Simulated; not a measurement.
# Energies of collinear orders in KNiF₃

KNiF₃ (space group Pm3̄m, No. 221), with a = 4.000 Å. Several collinear patterns were run to self-consistency, and a Heisenberg model was made from the exchange couplings of one of them. Level: PBEsol+U, with U = 6 eV on Ni d.

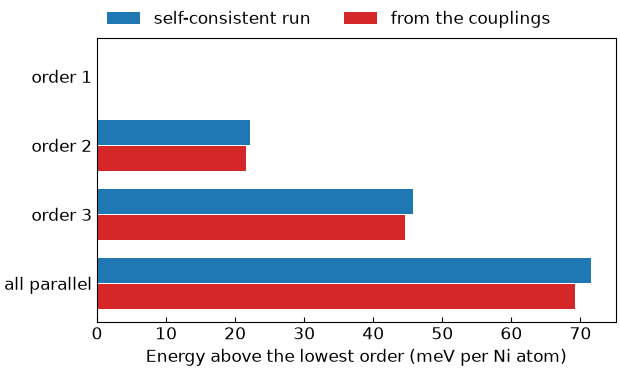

The table tells how many Ni neighbours at a given distance are antiparallel, for the strongest couplings that tell these orders apart (J in meV). Turning one neighbour from parallel to antiparallel adds 2J to the energy per atom.

| order | of 6 at 4.00 Å (J = −5.77) | of 12 at 5.66 Å (J = −0.10) | self-consistent (meV) | from couplings (meV) |
| --- | --- | --- | --- | --- |
| order 1 | 6 | 0 | 0.00 | 0.00 |
| order 2 | 4 | 8 | 22.1 | 21.5 |
| order 3 | 2 | 8 | 45.8 | 44.6 |
| all parallel | 0 | 0 | 71.5 | 69.2 |

Of the four collinear orders, order 1 is lowest, 22.1 meV under order 2. By the couplings that comes mainly from the neighbours at 4.00 Å, of which 6 point the other way in order 1 and 4 in order 2. The parallel order costs the most, 71.5 meV. Other patterns weren't tried. The couplings were taken from small rotations of the moments in the lowest state alone, yet they place the other orders to within 2.33 meV. The measured Néel temperature is about 245 K (arXiv:2110.13026).

Unless a measurement is named, the values are calculated.

What the underlying runs cost (PBEsol+U, spin-polarised, KNiF3, cutoff 420 eV), all on 8 threads of Arm Neoverse V2, shared host:

| run | atoms | k-mesh | wall time |
| --- | --- | --- | --- |
| SCF | 5 | 8×8×8 | 4.5 s |
| SCF | 10 | 4×8×8 | 2.7 s |
| SCF | 10 | 8×8×4 | 5.9 s |
| SCF | 10 | 8×4×8 | 5.4 s |
| SCF, exchange couplings and bands, from a saved state | 10 | 4×8×8 | 89 s |

Each time is that of one step. Some steps read the files of earlier runs, which need not all be listed here.
